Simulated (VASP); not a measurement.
# Electron bands of InSe, by element

InSe (space group P6̄m2, No. 187), with a = 4.153 Å and c = 18.521 Å. Computed with r²SCAN in VASP (7 × 7 × 2 k-points). The size of the dots shows how much of each state lies on each element, as shares of the weight projected on atoms.

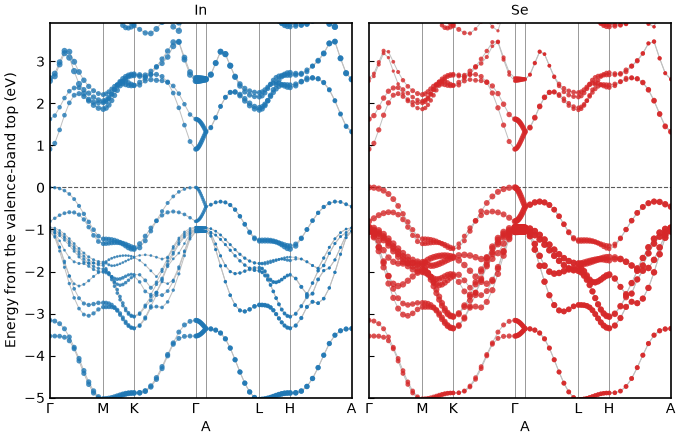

At the valence-band top, at Γ, 77 % of the weight lies on Se and 23 % on In. At the conduction-band bottom, at Γ, 50 % of the weight lies on In and 50 % on Se. Both band edges lie at Γ on this path. The smallest gap on the path, 0.91 eV, is a vertical one to within 0.01 eV. No spin–orbit coupling is included, which for In changes the bands noticeably.

Run time: 11 min on 8 MPI ranks of Intel Xeon Platinum 8488C (Sapphire Rapids), shared host (VASP, SCF and bands, r2SCAN, InSe, 8 atoms, k-mesh 7×7×2, cutoff 400 eV).
